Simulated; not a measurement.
# Magnetic order in a calculation of MnH₂SO₅

MnH₂SO₅ (space group C2/c, No. 15). Collinear spins, PBEsol+U. Arrows show the moments; their direction in space is only a way to draw them. Other atoms are drawn small. Thin lines mark a cell that repeats in the calculation.

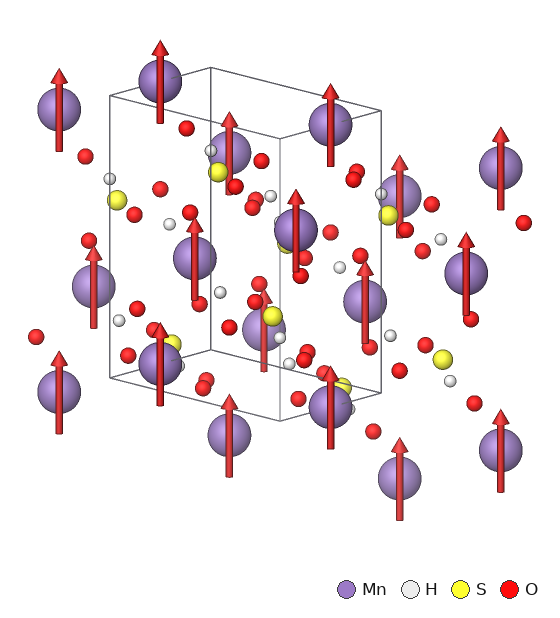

The Mn atoms carry 4.22 μB each, as the program attributes them to the atoms. All Mn moments point the same way: the order is ferromagnetic. One run doesn't tell whether another order has a lower energy.

Run time: 3.5 s on 1 × NVIDIA GB200 (shared by up to 2 runs) with 32 threads of Arm Neoverse V2, shared host (SCF, PBEsol+U, spin-polarised, MnH2SO5, 18 atoms, k-mesh 6×6×6, cutoff 420 eV).
